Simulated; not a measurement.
# SiO2 (P3_121): H_O, q = −1

How does the lattice of SiO2 (P3_121) respond to H_O at charge −1, and which states lie at the filling edge? The model is a cell of 72 host atoms with 1 O taken out and 1 H put in.

Main program and level: unnamed code; plane-wave PAW DFT, r2SCAN; relaxation and single points of a defect supercell at fixed charge in a uniform background.

## Step 1: Starting point

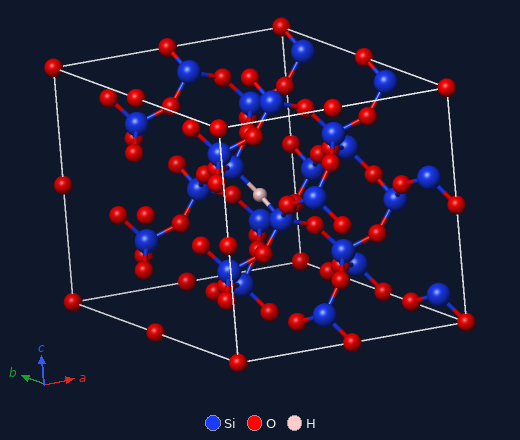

Start, viewed from a free direction; silicon blue, oxygen red, hydrogen pink. Bonds to atoms that aren't drawn are left out. Some periodic images of atoms are drawn too.

The cell holds 72 atoms: 24 Si, 47 O and 1 H. Its edges and angles: a = 9.842 Å, b = 9.842 Å, c = 10.833 Å, α = 90.0°, β = 90.0°, γ = 120.0°. It derives from SiO2 (space group P3_121). Nearest the centre at fractional (0.293, 0.428, 0.559): H14 at 0.00 Å, Si10 at 1.61 Å, Si30 at 1.62 Å, O16 at 2.62 Å, O34 at 2.62 Å, O9 at 2.62 Å, O35 at 2.64 Å, O4 at 2.65 Å. The cell carries charge −1.

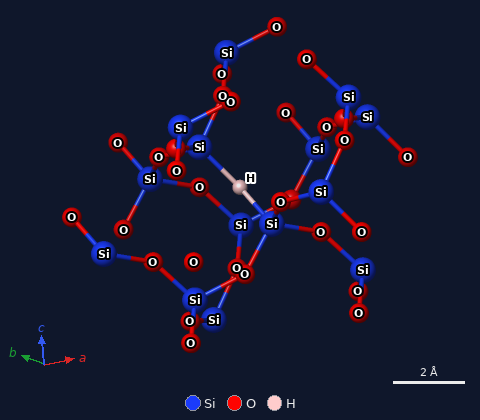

The atoms within 5 Å of the centre. Bonds to atoms that aren't drawn are left out.

Known beforehand: the electronic dielectric constant, (2.49, 2.49, 2.52), and the static one, (4.64, 4.64, 4.86), computed on the host (DFPT, PBEsol, on the r2SCAN cell), and a cell off the functional's own equilibrium shifts the ionic part.

The cell's shortest repeat is 9.8 Å.

## Step 2: Geometry, r2SCAN

Each atom starts 0.05 Å or so off its site in a random direction. Forces are taken at one point at (¼, ¼, ¼). The cell holds 1 electron more than the neutral one, with a uniform background that keeps it neutral on the whole.

Contents of qm1.relax/input.yaml:

```yaml
crystal:
  lattice:
    - [9.84220413, 0.0, 0.0]
    - [-4.92110207, 8.52359881, 0.0]
    - [0.0, 0.0, 10.83306953]
  atoms:
    - { symbol: Si, position: [0.26551436, 0.26551436, 0.0] }
    - { symbol: Si, position: [0.0, 0.23448564, 0.33333333] }
    - { symbol: Si, position: [0.23448564, 0.0, 0.16666667] }
    - { symbol: O, position: [0.13451903, 0.2066065, 0.39229212] }
    - { symbol: O, position: [0.2933935, 0.42791253, 0.05895878] }
    - { symbol: O, position: [0.07208747, 0.36548097, 0.22562545] }
    - { symbol: O, position: [0.2066065, 0.13451903, 0.10770788] }
    - { symbol: O, position: [0.36548097, 0.07208747, 0.27437455] }
    - { symbol: O, position: [0.42791253, 0.2933935, 0.44104122] }
    - { symbol: Si, position: [0.26551436, 0.26551436, 0.5] }
    - { symbol: Si, position: [0.0, 0.23448564, 0.83333333] }
    - { symbol: Si, position: [0.23448564, 0.0, 0.66666667] }
    - { symbol: O, position: [0.13451903, 0.2066065, 0.89229212] }
    - { symbol: H, position: [0.2933935, 0.42791253, 0.55895878] }
    - { symbol: O, position: [0.07208747, 0.36548097, 0.72562545] }
    - { symbol: O, position: [0.2066065, 0.13451903, 0.60770788] }
    - { symbol: O, position: [0.36548097, 0.07208747, 0.77437455] }
    - { symbol: O, position: [0.42791253, 0.2933935, 0.94104122] }
    - { symbol: Si, position: [0.26551436, 0.76551436, 0.0] }
    - { symbol: Si, position: [0.0, 0.73448564, 0.33333333] }
    - { symbol: Si, position: [0.23448564, 0.5, 0.16666667] }
    - { symbol: O, position: [0.13451903, 0.7066065, 0.39229212] }
    - { symbol: O, position: [0.2933935, 0.92791253, 0.05895878] }
    - { symbol: O, position: [0.07208747, 0.86548097, 0.22562545] }
    - { symbol: O, position: [0.2066065, 0.63451903, 0.10770788] }
    - { symbol: O, position: [0.36548097, 0.57208747, 0.27437455] }
    - { symbol: O, position: [0.42791253, 0.7933935, 0.44104122] }
    - { symbol: Si, position: [0.26551436, 0.76551436, 0.5] }
    - { symbol: Si, position: [0.0, 0.73448564, 0.83333333] }
    - { symbol: Si, position: [0.23448564, 0.5, 0.66666667] }
    - { symbol: O, position: [0.13451903, 0.7066065, 0.89229212] }
    - { symbol: O, position: [0.2933935, 0.92791253, 0.55895878] }
    - { symbol: O, position: [0.07208747, 0.86548097, 0.72562545] }
    - { symbol: O, position: [0.2066065, 0.63451903, 0.60770788] }
    - { symbol: O, position: [0.36548097, 0.57208747, 0.77437455] }
    - { symbol: O, position: [0.42791253, 0.7933935, 0.94104122] }
    - { symbol: Si, position: [0.76551436, 0.26551436, 0.0] }
    - { symbol: Si, position: [0.5, 0.23448564, 0.33333333] }
    - { symbol: Si, position: [0.73448564, 0.0, 0.16666667] }
    - { symbol: O, position: [0.63451903, 0.2066065, 0.39229212] }
    - { symbol: O, position: [0.7933935, 0.42791253, 0.05895878] }
    - { symbol: O, position: [0.57208747, 0.36548097, 0.22562545] }
    - { symbol: O, position: [0.7066065, 0.13451903, 0.10770788] }
    - { symbol: O, position: [0.86548097, 0.07208747, 0.27437455] }
    - { symbol: O, position: [0.92791253, 0.2933935, 0.44104122] }
    - { symbol: Si, position: [0.76551436, 0.26551436, 0.5] }
    - { symbol: Si, position: [0.5, 0.23448564, 0.83333333] }
    - { symbol: Si, position: [0.73448564, 0.0, 0.66666667] }
    - { symbol: O, position: [0.63451903, 0.2066065, 0.89229212] }
    - { symbol: O, position: [0.7933935, 0.42791253, 0.55895878] }
    - { symbol: O, position: [0.57208747, 0.36548097, 0.72562545] }
    - { symbol: O, position: [0.7066065, 0.13451903, 0.60770788] }
    - { symbol: O, position: [0.86548097, 0.07208747, 0.77437455] }
    - { symbol: O, position: [0.92791253, 0.2933935, 0.94104122] }
    - { symbol: Si, position: [0.76551436, 0.76551436, 0.0] }
    - { symbol: Si, position: [0.5, 0.73448564, 0.33333333] }
    - { symbol: Si, position: [0.73448564, 0.5, 0.16666667] }
    - { symbol: O, position: [0.63451903, 0.7066065, 0.39229212] }
    - { symbol: O, position: [0.7933935, 0.92791253, 0.05895878] }
    - { symbol: O, position: [0.57208747, 0.86548097, 0.22562545] }
    - { symbol: O, position: [0.7066065, 0.63451903, 0.10770788] }
    - { symbol: O, position: [0.86548097, 0.57208747, 0.27437455] }
    - { symbol: O, position: [0.92791253, 0.7933935, 0.44104122] }
    - { symbol: Si, position: [0.76551436, 0.76551436, 0.5] }
    - { symbol: Si, position: [0.5, 0.73448564, 0.83333333] }
    - { symbol: Si, position: [0.73448564, 0.5, 0.66666667] }
    - { symbol: O, position: [0.63451903, 0.7066065, 0.89229212] }
    - { symbol: O, position: [0.7933935, 0.92791253, 0.55895878] }
    - { symbol: O, position: [0.57208747, 0.86548097, 0.72562545] }
    - { symbol: O, position: [0.7066065, 0.63451903, 0.60770788] }
    - { symbol: O, position: [0.86548097, 0.57208747, 0.77437455] }
    - { symbol: O, position: [0.92791253, 0.7933935, 0.94104122] }
  host:
    repeats: [2, 2, 2]
    atoms:
      - { symbol: Si, position: [0.53102872, 0.53102872, 0.0] }
      - { symbol: Si, position: [0.0, 0.46897128, 0.66666667] }
      # ... 7 more atoms of the perfect host
total_charge: -1
basis:
  ecutwfc: 500
  xc_grid: 2
hamiltonian:
  xc: r2scan
  pseudopotentials: { kind: paw, paw: { folder: soft_1 } }
kpoints:
  mp_grid: { grid: [1, 1, 1], shift: [0.25, 0.25, 0.25] }
scf:
  occupations: { method: fixed }
  max_iter: 60
output:
  forces: true
  charged_corrections:
    epsilon: [2.49, 2.49, 2.52]
    static_epsilon: [4.64, 4.64, 4.86]
    defect_position: [0.293394, 0.427913, 0.558959]
relax:
  f_tol: 0.02
  max_steps: 80
  random_displacement: { amplitude: 0.05, seed: 5507 }
checkpoint:
  write: "../qm1.relax.run"
  compress: false
  write_wavefunctions: true
  write_every: 100000
```

Command:

```
$ dft run input.yaml --threads 8 --pin off --max-ram 22609MiB --backend cpu --events-out ev --progress --plain --runs-dir out
```

Numbers of over 12 decimals in the logs are rounded to 6 here.

Output:

```text
[... repeated set-up lines and file paths are left out, and long positions are rounded to six places ...]
Engine: dft, aarch64-unknown-linux-gnu
Pseudopotentials: kind: paw
Pseudopotential: Si, paw, valence charge 4, recommended cutoff 500 eV (meta_gga), soft_1/Si.paw
Pseudopotential: O, paw, valence charge 6, recommended cutoff 500 eV (meta_gga), soft_1/O.paw
Pseudopotential: H, paw, valence charge 1, recommended cutoff 500 eV (meta_gga), soft_1/H.paw
Functional definition: r2SCAN
  parameter k0 = 0.174
  parameter k1 = 0.065
  parameter a1 = 4.9479
  exchange = r2scan_x(k0 = k0, k1 = k1, a1 = a1)
  correlation = r2scan_c
Crystal: 72 atoms, lattice volume = 908.797 Å³
Basis set: ecut = 500 eV, 23025 PW (Γ), exchange–correlation on 144×144×160 points (8 copies of the dense FFT grid, shifted against one another)
Bands: 262, of which v1, the nominal top of the filled ones, is band 190 counted from 1 (189 counted from 0)
Symmetry: 1 space group operations
k-points: 1
Non-local potential: Si, projectors of the file, l = 0: 2, l = 1: 2, l = 2: 1
Non-local potential: O, projectors of the file, l = 0: 2, l = 1: 2, l = 2: 1
Non-local potential: H, projectors of the file, l = 0: 2, l = 1: 1
PAW form: soft (Blöchl's): semilocal exchange-correlation on the pseudo side does not see the compensation charge
PAW frozen core: Si, regenerated for the run's functional (the file was generated under x = pbe(κ = 0.804, μ = 0.219515), c = pbe(β = 0.066725))
PAW frozen core: O, regenerated for the run's functional (the file was generated under x = pbe(κ = 0.804, μ = 0.219515), c = pbe(β = 0.066725))
PAW one-centre angular grid: Si, 302 points (default); XC on 160 Gauss nodes
PAW one-centre angular grid: O, 302 points (default); XC on 160 Gauss nodes
PAW one-centre angular grid: H, 302 points (default); XC on 160 Gauss nodes
Initial density: superposition of atomic densities (chi_scale 0.1, normalization cell, long waves kept (reshape's long-wave potential 0.28 eV rms))
Initial wavefunctions: pseudopotential atomic-orbital guess
Functional: x = r2scan, c = r2scan; τ floored in thin density (d = 2e-4 eV/Å³)
SCF iter   1: F=—  HF=-42180.124067 eV  |F-HF|=—  |Δ(HF+E_count)|=         —  Δρ=1.25e-1  dr2=1.34e2  dr2_τ=1.56e1  ethr=3.10e-3  ⟨swp⟩=6.0  Hψ=864  notcnv=0  defer=69
preconditioner: auto → Resta (q_TF=auto, 2.359 Å⁻¹)  ε∞=2.9  [insulator: Δε(μ)=2.469 eV  Ē_g=15.081 eV  n_scr=212 (ndim 8)  ℏωp=20.8 eV  f_vac=0.003  ε∞_Penn≈2.9]
SCF iter   2: F=—  HF=-42150.383026 eV  |F-HF|=—  |Δ(HF+E_count)|=    2.97e1  Δρ=4.37e-2  dr2=1.09e1  dr2_τ=2.54e0  ethr=3.10e-3  ⟨swp⟩=3.0  Hψ=619  notcnv=0  defer=66
SCF iter   3: F=—  HF=-42152.642899 eV  |F-HF|=—  |Δ(HF+E_count)|=    2.26e0  Δρ=2.05e-2  dr2=2.32e0  dr2_τ=1.52e-1  ethr=2.86e-3  ⟨swp⟩=3.0  Hψ=300  notcnv=0  defer=70
SCF iter   4: F=—  HF=-42153.043996 eV  |F-HF|=—  |Δ(HF+E_count)|=   4.01e-1  Δρ=2.70e-3  dr2=7.75e-2  dr2_τ=5.69e-3  ethr=6.09e-4  ⟨swp⟩=4.0  Hψ=465  notcnv=0  defer=70
SCF iter   5: F=—  HF=-42153.078794 eV  |F-HF|=—  |Δ(HF+E_count)|=   3.48e-2  Δρ=2.30e-3  dr2=8.78e-2  dr2_τ=3.11e-3  ethr=2.04e-5  ⟨swp⟩=4.0  Hψ=392  notcnv=0  defer=70
SCF iter   6: F=—  HF=-42153.060352 eV  |F-HF|=—  |Δ(HF+E_count)|=   1.84e-2  Δρ=3.88e-4  dr2=2.72e-3  dr2_τ=8.25e-5  ethr=2.04e-5  ⟨swp⟩=3.0  Hψ=418  notcnv=0  defer=70
SCF iter   7: F=—  HF=-42153.061640 eV  |F-HF|=—  |Δ(HF+E_count)|=   1.29e-3  Δρ=2.76e-4  dr2=1.03e-3  dr2_τ=4.21e-5  ethr=7.17e-7  ⟨swp⟩=3.0  Hψ=347  notcnv=0  defer=70
SCF iter   8: F=—  HF=-42153.061469 eV  |F-HF|=—  |Δ(HF+E_count)|=   1.71e-4  Δρ=3.34e-5  dr2=1.08e-5  dr2_τ=1.27e-6  ethr=2.71e-7  ⟨swp⟩=2.0  Hψ=342  notcnv=0  defer=70
SCF iter   9: F=-42153.061477 eV  HF=-42153.061478 eV  |F-HF|=4.49e-7  |Δ(HF+E_count)|=   8.55e-6  Δρ=1.57e-5  dr2=2.08e-6  dr2_τ=1.71e-7  ethr=2.63e-9  ⟨swp⟩=5.0  Hψ=834  notcnv=0
SCF 1 converged in 9 iterations: F = -42153.061477 eV  dr2 = 2.08e-6
  greatest PAW one-centre occupation: 0.877 electrons in one spin orbital (limit 2), on the O atom at site 8 (counted from 0), in its partial waves of l = 0
relax step   1: F+E_penalty+E_count = -42153.06147747 eV  Δ(F+E_penalty+E_count) = +0.000e0 eV  max|allowed force component| = 4.022e0 eV/Å  Δτ_max = 0.0000 Å  (9 SCF iters, dr2 threshold 1.00e-5 eV, accepted)
[...]
relax step   2: F+E_penalty+E_count = -42155.56705302 eV  Δ(F+E_penalty+E_count) = -2.506e0 eV  max|allowed force component| = 2.960e0 eV/Å  Δτ_max = 0.1299 Å  (6 SCF iters, dr2 threshold 1.00e-4 eV, accepted)
relax step   3: F+E_penalty+E_count = -42157.33263838 eV  Δ(F+E_penalty+E_count) = -1.766e0 eV  max|allowed force component| = 8.481e-1 eV/Å  Δτ_max = 0.1966 Å  (6 SCF iters, dr2 threshold 1.00e-4 eV, accepted)
relax step   4: F+E_penalty+E_count = -42157.70728503 eV  Δ(F+E_penalty+E_count) = -3.746e-1 eV  max|allowed force component| = 6.703e-1 eV/Å  Δτ_max = 0.2000 Å  (6 SCF iters, dr2 threshold 5.90e-5 eV, accepted)
relax step   5: F+E_penalty+E_count = -42157.75796653 eV  Δ(F+E_penalty+E_count) = -5.068e-2 eV  max|allowed force component| = 7.906e-1 eV/Å  Δτ_max = 0.1162 Å  (6 SCF iters, dr2 threshold 3.69e-5 eV, accepted)
[...]
relax step  27: F+E_penalty+E_count = -42159.16615042 eV  Δ(F+E_penalty+E_count) = -1.380e-3 eV  max|allowed force component| = 7.567e-2 eV/Å  Δτ_max = 0.0476 Å  (7 SCF iters, dr2 threshold 6.18e-7 eV, accepted)
relax step  28: F+E_penalty+E_count = -42159.16771933 eV  Δ(F+E_penalty+E_count) = -1.569e-3 eV  max|allowed force component| = 3.762e-2 eV/Å  Δτ_max = 0.0108 Å  (5 SCF iters, dr2 threshold 5.73e-6 eV, accepted)
relax step  29: F+E_penalty+E_count = -42159.16854096 eV  Δ(F+E_penalty+E_count) = -8.216e-4 eV  max|allowed force component| = 2.244e-2 eV/Å  Δτ_max = 0.0067 Å  (7 SCF iters, accepted)
relax step  30: F+E_penalty+E_count = -42159.16888387 eV  Δ(F+E_penalty+E_count) = -3.429e-4 eV  max|allowed force component| = 2.880e-2 eV/Å  Δτ_max = 0.0086 Å  (6 SCF iters, accepted)
relax step  31: F+E_penalty+E_count = -42159.16942348 eV  Δ(F+E_penalty+E_count) = -5.396e-4 eV  max|allowed force component| = 2.305e-2 eV/Å  Δτ_max = 0.0136 Å  (7 SCF iters, accepted)
[...]
relax step  32: F+E_penalty+E_count = -42159.16958142 eV  Δ(F+E_penalty+E_count) = -1.579e-4 eV  max|allowed force component| = 9.676e-3 eV/Å  Δτ_max = 0.0077 Å  (7 SCF iters, accepted)
NSCF: frozen V_eff on 1 k-points
the band table was solved once a step of the walk had ended and its energy, with any forces and stress, was formed, with the checks that follow a solve (1448 applications of the Hamiltonian). They found nothing against the state; [...]
iter 1 solved again at ethr=3.14e-12 eV; its pass at ethr=3.10e-3 eV (dr2=1.19e-8 eV) is discarded
SCF iter   1: F=—  HF=-42159.169581 eV  |F-HF|=—  |Δ(HF+E_count)|=         —  Δρ=1.33e-6  dr2=1.18e-8  dr2_τ=1.37e-9  ethr=3.14e-12  ⟨swp⟩=2.0  Hψ=920  notcnv=0
SCF iter   2: F=-42159.169581 eV  HF=-42159.169581 eV  |F-HF|=2.76e-10  |Δ(HF+E_count)|=   2.32e-9  Δρ=4.20e-7  dr2=1.51e-9  dr2_τ=1.85e-10  ethr=3.09e-12  ⟨swp⟩=4.0  Hψ=702  notcnv=0
SCF 33 converged in 2 iterations: F = -42159.169581 eV  dr2 = 1.51e-9
NSCF: frozen V_eff on 1 k-points
the band table was solved once a step of the walk had ended and its energy, with any forces and stress, was formed, with the checks that follow a solve (921 applications of the Hamiltonian). They found nothing against the state; [...]
SCF converged after 2 iterations
Free energy (F): -42159.169581 eV
Harris-Foulkes:  -42159.169581 eV  (|F-HF|=2.76e-10)
Internal energy: -42159.169581 eV  (E = F + TS)
E sigma→0 (E₀):  -42159.169581 eV
Fermi energy:    4.936085 eV
--- Per-component energies (eV) ---
  E_band       = -1909.472861
  E_kinetic    = 9251.360944
  E_local      = -23201.436318  (includes V_loc(G=0)·N_el)
  E_nonlocal   = 2941.707607
  E_hartree    = 8542.448763
  E_xc         = -4667.033842
  E_vxc        = -6143.373711  (∫ρ·V_xc dr)
  E_paw        = -20239.963043  (= ΣΔE_a)
  E_vpaw       = -2225.812829  (= ΣTr[D̂ρ^β])
  E_aug_tail   = 0.013194  (compensation charges beyond the density's cutoff)
  E_vtau       = 383.170676  (kinetic-family band-sum trace: ∫τ·v_τ [+ j·A + Jᵃ·Aᵃ] dr)
  E_ewald      = -14782.931260
  E_core_change = -3.335627  (= ΣΔE_core)
  E_smearing   = -0.000000  (= −TS)
  E_closure    = 0.000000  (closes the sum)
  E_deformation_potential = -11.775856  (in the stress; not in F)
  Σ components = -42159.169581   (vs F -42159.169581, Δ=0.00e0)
--- Forces (eV/Å), atoms counted from 1 ---
  atom   1  Si     0.00014806     0.00149367    -0.00294461
  atom   2  Si     0.00237836    -0.00486123     0.00018980
  [... 1 atom left out ...]
  atom   4  O     -0.00362852    -0.00054686    -0.00530760
  [... 4 atoms left out ...]
  atom   9  O     -0.00472353     0.00720506     0.00096849
  atom  10  Si    -0.00260214     0.00210250    -0.00584325
  [... 3 atoms left out ...]
  atom  14  H      0.00332515    -0.00907942     0.00324611
  atom  15  O     -0.00019080     0.00134296     0.00051814
  atom  16  O      0.00526986    -0.00802286     0.00967573
  [... 9 atoms left out ...]
  atom  26  O      0.00324539     0.00177740     0.00047287
  [... 3 atoms left out ...]
  atom  30  Si     0.00281681     0.00300158     0.00007513
  [... 3 atoms left out ...]
  atom  34  O     -0.00125221     0.00089709    -0.00005321
  atom  35  O      0.00201750     0.00232016     0.00370252
  [... 37 atoms left out ...]
  max |Σ_I F_I| component: 1.84e-3 eV/Å
--- Charged-cell corrections in eV (Makov–Payne, q = -1.000 e, ε = [4.640, 4.640, 4.860]) ---
  F (periodic)     = -42159.169581  (uncorrected; the corrections below are reported, never added to it)
  E_corr1          = +0.447975  (monopole, q²α_M/2ε̄L, of the cell on which ε is isotropic)
  F Makov-Payne    = -42158.721607  (F + E_corr1; no measured alignment; for a localised charge, not one spread in a band: unchecked)
  no potential alignment in this run, which stands beside a crystal: run the host's input off dft write-host-input, and read the two finished runs by dft place-levels (neither reads a slab, a wire or a sheet, whose cell leaves a vacuum)
--- Band table (eV) ---
  k-point 0: bands = ["-18.3181", "-18.1574", "-18.1512", "-18.0968", [... 254 left out ...] "14.8410", "14.8935", "14.9445", "14.9739"]
--- Relaxed structure (32 steps of the walk, 31 accepted, 0 SCFs on fresh bases) ---
  F+E_penalty+E_count = -42159.16958142 eV   max|allowed force component| = 9.676e-3 eV/Å
  atoms:
    - { symbol: Si, position: [0.255853, 0.259156, 0.002117] }
    - { symbol: Si, position: [0.012521, 0.243538, 0.341326] }
    [... 1 atom left out ...]
    - { symbol: O, position: [0.148911, 0.224154, 0.402129] }
    [... 4 atoms left out ...]
    - { symbol: O, position: [0.435180, 0.271541, 0.461749] }
    - { symbol: Si, position: [0.290743, 0.308439, 0.509765] }
    [... 3 atoms left out ...]
    - { symbol: H, position: [0.384164, 0.469418, 0.449693] }
    - { symbol: O, position: [0.065386, 0.362492, 0.733886] }
    - { symbol: O, position: [0.217576, 0.145678, 0.607337] }
    [... 9 atoms left out ...]
    - { symbol: O, position: [0.376925, 0.593549, 0.257776] }
    [... 3 atoms left out ...]
    - { symbol: Si, position: [0.233220, 0.460667, 0.659031] }
    [... 3 atoms left out ...]
    - { symbol: O, position: [0.215200, 0.603092, 0.593452] }
    - { symbol: O, position: [0.366543, 0.555152, 0.769367] }
    [... 37 atoms left out ...]
```

Run time: 4.7 min. Hardware: 8 threads of Arm Neoverse V2, shared host; peak memory 2.1 GiB; 35 min of CPU time.

(Continued in part 2 of 2.)

[Logs are printed without paths, hosts, clocks, repeated set-up lines and the standing remarks that a program may print on its own settings, such as how far it seeks lower states.]

[Hosts, paths, dates, database ids (printed as entryN), source tags and the programs' standing remarks are cut or masked in the printed files.]

[A defect's name tells the site on which it was built; relaxed atoms can leave that site.]

[For some hosts the program warned that the k-mesh of the response run may be too coarse for force constants and the static dielectric constant; such warnings are not shown here.]
